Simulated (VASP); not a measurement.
# The crystal structure of AlCo

AlCo, cubic, space group Pm3̄m (No. 221); a = 2.817 Å. The picture shows the structure after relaxing cell and atoms with r²SCAN with rVV10 dispersion in VASP.

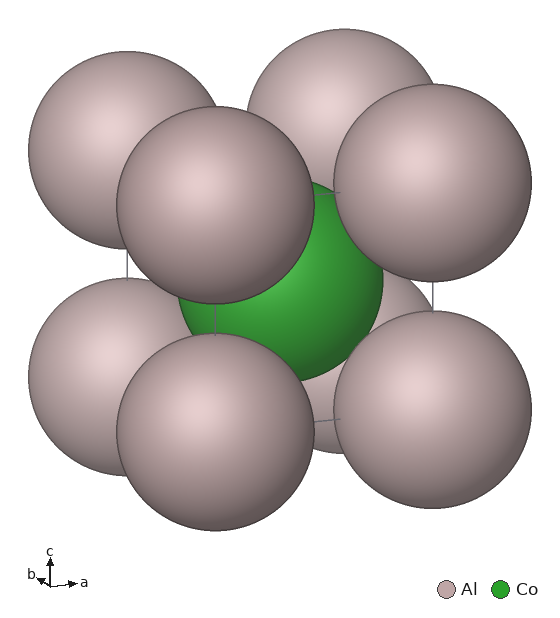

Balls are drawn so that nearest neighbours touch.

Each Al has eight Co neighbours, 2.44 Å away, at the corners of a regular cube. Around each Co lie eight Al, at the corners of a regular cube, 2.44 Å away.

The conventional cell holds 1 formula unit in 22.4 Å³, which makes a density of 6.38 g/cm³.

Measured cost: 56 s on 4 MPI ranks of Intel Xeon Platinum 8488C (Sapphire Rapids), shared host (VASP, cell relaxation, r2SCAN+rVV10, spin-polarised, AlCo, 2 atoms, k-mesh 8×8×8, cutoff 520 eV).
